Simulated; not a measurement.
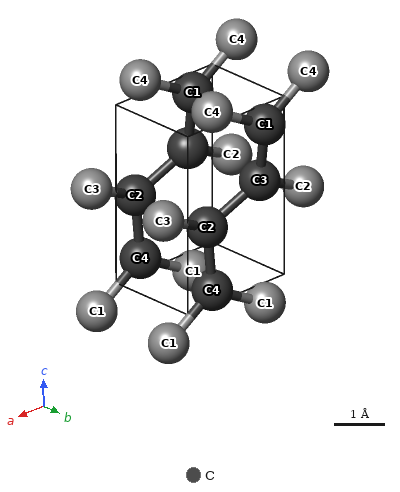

*The input geometry (ball-and-stick view of the cell of the calculation, seen at an oblique angle; neighbours outside the cell are drawn fainter; atoms are numbered from 1 in the order of the input).*

**C: single-point calculation**

- system: C (P1, 4 atoms in the cell)
- method: DFT LDA+D3(BJ), scalar-relativistic, plane waves, PAW, PAW set soft_1, no spin polarisation

The structure derives from an entry of the Crystallography Open Database. Figures and captions count atoms from 1; the log counts them from 0 in places.

### The input
```yaml
crystal:
  lattice:
    - [-1.2230445315, 2.1162144647, 0.0]
    - [-1.2230445315, 0.0, -3.1153734075]
    - [-3.6691335946, -2.1162144647, 0.0]
  atoms:
    - { symbol: C, position: [0.2377761125, 0.0506511895, 0.9040561178] }
    - { symbol: C, position: [0.7624573713, -0.0506511895, 0.4291993876] }
    - { symbol: C, position: [0.2507622355, -0.0039158422, 0.5843827403] }
    - { symbol: C, position: [0.7490042807, 0.0039158422, 0.0823617543] }
basis:
  ecutwfc: 520.0
kpoints:
  mp_grid: { grid: [18, 14, 12] }
hamiltonian:
  xc: lda
  pseudopotentials: { kind: paw, paw: { folder: soft_1 } }
  dispersion: d3bj
scf:
  occupations: { method: gaussian, width: 0.15 }
output:
  forces: true
  stress: true
  eigenvalues: true
  write_density: true
  write_potential: true
  elf: true
  volumetric_format: npy
```

Hardware: 4 threads of Arm Neoverse V2, 24 GiB of memory available, shared host.

Command:
```bash
dft run input.yaml --threads 4 --pin off --max-ram 8192MiB --backend cpu --events-out ev --progress --plain --runs-dir out
```

### Output
```
Warning: [file] the record states the generating functional pbe (its physics header spells it `PBE`), which answers neither for hamiltonian.xc's functional nor for the lda family's — results may be inconsistent (PPs are generated against a specific XC)
Warning: the engine holds no damping parameters fitted to this dispersion correction and functional, so the run takes those fitted to pbe (hamiltonian.dispersion, under Limitations)
Engine: dft, aarch64-unknown-linux-gnu
Pseudopotentials: kind: paw
Pseudopotential: C, paw, valence charge 4, recommended cutoff 420 eV (normal), [file]
Functional definition: SPW92
  exchange = slater_x
  correlation = pw_c
Crystal: 4 atoms, lattice volume = 32.253 Å³
Basis set: ecut = 520 eV, 847 PW (Γ)
Bands: 12, of which v1, the nominal top of the filled ones, is band 8 counted from 1 (7 counted from 0)
Symmetry: 1 space group operations
Space group: P1 (ITA 1), of the structure as read, at distance tolerance 3.2e-5 Å
k-points: 1516 of 3024 (time reversal used)
Non-local potential: C, projectors of the file, l = 0: 2, l = 1: 2, l = 2: 1
PAW form: soft (Blöchl's): semilocal exchange-correlation on the pseudo side does not see the compensation charge
PAW frozen core: C, regenerated for the run's functional, and the local potential with it (the file was generated under x = pbe(κ = 0.804, μ = 0.2195149727645171), c = pbe(β = 0.06672455060314922))
PAW one-centre angular grid: C, 110 points (default); XC on 64 Gauss nodes
Initial density: superposition of atomic densities (chi_scale 0.1, normalization cell)
Initial wavefunctions: pseudopotential atomic-orbital guess
Functional: x = slater, c = lda
SCF iter   1: F=—  HF=-974.625539 eV  |F-HF|=—  |Δ(HF+E_count)|=         —  Δρ=1.37e-1  dr2=5.12e0  ethr=3.10e-3  ⟨swp⟩=5.5  Hψ=101284  notcnv=0
preconditioner: auto → none  [metal: Δε(μ)=0.064 eV  Ē_g=16.218 eV  σ=0.150 eV  W_gap=0.23  n_scr=6 (ndim 8)  ℏωp=26.2 eV  f_vac=0.000  D(μ)=0.06/eV (n_scr^D=0)  sad-step TF]
SCF iter   2: F=—  HF=-973.237799 eV  |F-HF|=—  |Δ(HF+E_count)|=    1.39e0  Δρ=7.96e-2  dr2=2.03e0  ethr=3.10e-3  ⟨swp⟩=2.2  Hψ=46663  notcnv=0
SCF iter   3: F=—  HF=-972.270403 eV  |F-HF|=—  |Δ(HF+E_count)|=   9.67e-1  Δρ=7.29e-3  dr2=7.08e-3  ethr=3.10e-3  ⟨swp⟩=3.2  Hψ=49932  notcnv=0
SCF iter   4: F=—  HF=-972.271876 eV  |F-HF|=—  |Δ(HF+E_count)|=   1.47e-3  Δρ=7.20e-4  dr2=1.18e-4  ethr=4.43e-5  ⟨swp⟩=2.1  Hψ=37517  notcnv=0
SCF iter   5: F=—  HF=-972.271886 eV  |F-HF|=—  |Δ(HF+E_count)|=   9.85e-6  Δρ=1.96e-4  dr2=1.24e-5  ethr=7.40e-7  ⟨swp⟩=2.4  Hψ=29344  notcnv=0
SCF iter   6: F=—  HF=-972.271883 eV  |F-HF|=—  |Δ(HF+E_count)|=   3.08e-6  Δρ=1.47e-5  dr2=3.70e-8  ethr=6.25e-10  ⟨swp⟩=9.5  Hψ=165648  notcnv=0
SCF iter   7: F=-972.271883 eV  HF=-972.271883 eV  |F-HF|=1.02e-9  |Δ(HF+E_count)|=   2.03e-9  Δρ=2.99e-6  dr2=1.69e-9  ethr=2.31e-10  ⟨swp⟩=6.4  Hψ=110745  notcnv=0
SCF 1 converged in 7 iterations: F = -972.271883 eV  dr2 = 1.69e-9
  greatest PAW one-centre occupation: 0.669 electrons in one spin orbital (limit 2), on the C atom at site 2 (counted from 0), in its partial waves of l = 0
SCF converged after 7 iterations
Free energy (F): -972.271883 eV
Harris-Foulkes:  -972.271883 eV  (|F-HF|=1.02e-9)
Internal energy: -972.270965 eV  (E = F + TS)
E sigma→0 (E₀):  -972.271424 eV
Entropy (-TS):   -0.000918 eV (-0.230 meV/atom)
Fermi energy:    7.839315 eV
--- Per-component energies (eV) ---
  E_band       = -20.041638
  E_kinetic    = 355.215602
  E_local      = -510.658025  (includes V_loc(G=0)·N_el)
  E_nonlocal   = 98.330930
  E_hartree    = 151.211855
  E_xc         = -186.371924
  E_vxc        = -230.490445  (∫ρ·V_xc dr)
  E_paw        = -370.656429  (= ΣΔE_a)
  E_vpaw       = -34.863888  (= ΣTr[D̂ρ^β])
  E_aug_tail   = -0.000005  (compensation charges beyond the density's cutoff)
  E_ewald      = -508.909104
  E_disp       = -0.685195  (pairwise vdW)
  E_core_change = 0.251330  (= ΣΔE_core)
  E_smearing   = -0.000918  (= −TS)
  E_closure    = 0.000000  (closes the sum)
  Σ components = -972.271883   (vs F -972.271883, Δ=0.00e0)
--- Forces (eV/Å), atoms counted from 1 ---
  atom   1  C      0.00095807    -0.02699648     2.15094299
  atom   2  C     -0.01975022    -0.02082297    -2.15953895
  atom   3  C      0.00897183     0.03015852     0.44405200
  atom   4  C      0.00981448     0.01765765    -0.43544219
  max |Σ_I F_I| component: 1.39e-5 eV/Å
--- Stress (GPa, compression-positive) ---
       -4.564302      -1.774435      -0.480592
       -1.774435      -3.068362      -0.122198
       -0.480592      -0.122198      -2.539635
  P = ⅓ Tr σ = -3.3908 GPa (-33.908 kbar)
--- Band table (eV; the first three rows and the last of 1516) ---
  k-point 0: bands = ["-11.8936", "-6.2564", "-5.3631", "1.5599", "1.7398", "4.1933", "4.9793", "5.8090", "9.0779", "12.7756", "15.5434", "16.2261"]
  k-point 1: bands = ["-11.8493", "-6.8303", "-4.7335", "1.6012", "1.7685", "4.0366", "4.8891", "5.6709", "9.2653", "12.8749", "15.5630", "16.3835"]
  k-point 2: bands = ["-11.7165", "-7.6405", "-3.7581", "1.7242", "1.8554", "3.6214", "4.6371", "5.2811", "9.7717", "13.1701", "15.6166", "16.5638"]
  k-point 1515: bands = ["-6.2254", "-5.9787", "-5.3920", "-5.1994", "1.3208", "1.3600", "4.3813", "5.4526", "8.2970", "9.3907", "15.1842", "15.5404"]
```

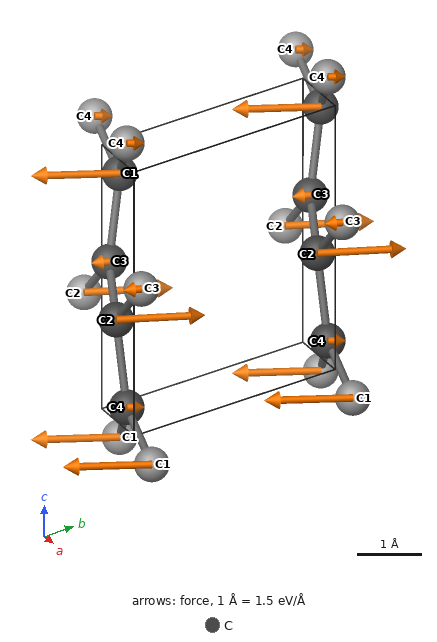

*Forces on the atoms as orange arrows (ball-and-stick view of the cell of the calculation, seen slightly off an axis; neighbours outside the cell are drawn fainter; atoms are numbered from 1 in the order of the input).*

The largest act on C2 (2.16 eV/Å); C1 (2.15 eV/Å). The geometry is not a stationary point of this energy.

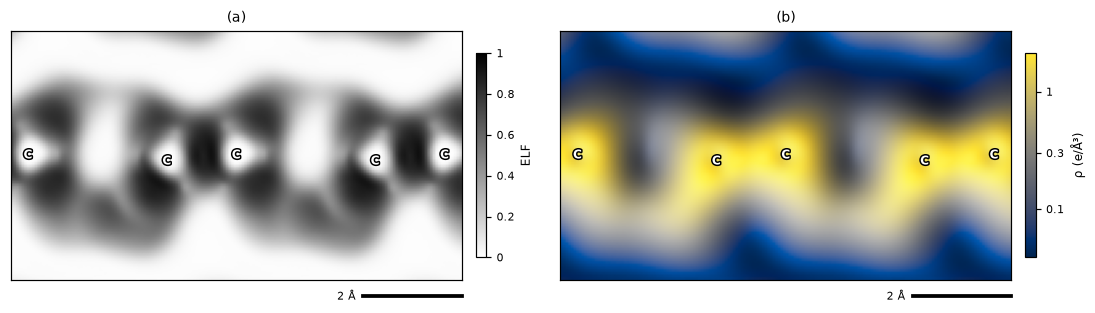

*(a) ELF; (b) valence electron density on the (11̄0) plane of the conventional cell.*

Away from the nuclei the density in this plane falls to 0.04 e/Å³ at its lowest. The fields are those of the smooth PAW valence density.

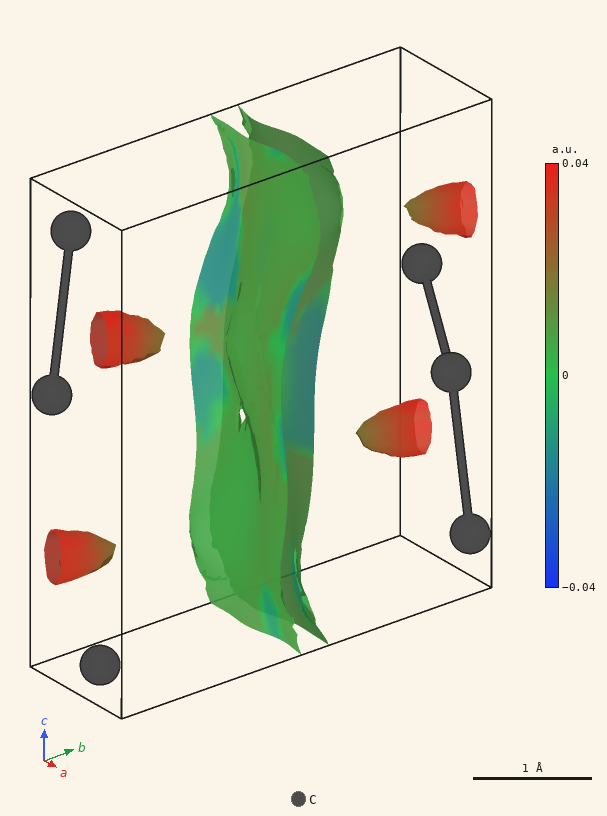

*Non-covalent interaction (NCI) plot: the surface where the reduced density gradient is 0.5, for densities under 0.05 a.u., coloured by sign(λ₂)ρ; seen slightly off an axis. The outline is the cell set on symmetry axes.*

Sheets between layers or molecules: weak, van der Waals-like contact (green)

### Results in brief

- outcome: converged
- space group (tolerance 0.01 Å): P1 (1)
- electrons treated: 16
- free energy: −972.2719 eV
- Fermi energy: 7.839 eV
- gap on the k-point mesh: none (metallic)
- pressure: −3.39 GPa
- largest force (length of the vector): 2.160 eV/Å
- wall time: 29 s (CPU time 1.9 min)
- peak memory: 1.1 GiB

### Remarks

Notes on the run: the PAW datasets were made with another functional; the dispersion correction has no parameters fitted for this combination and takes those fitted for PBE.
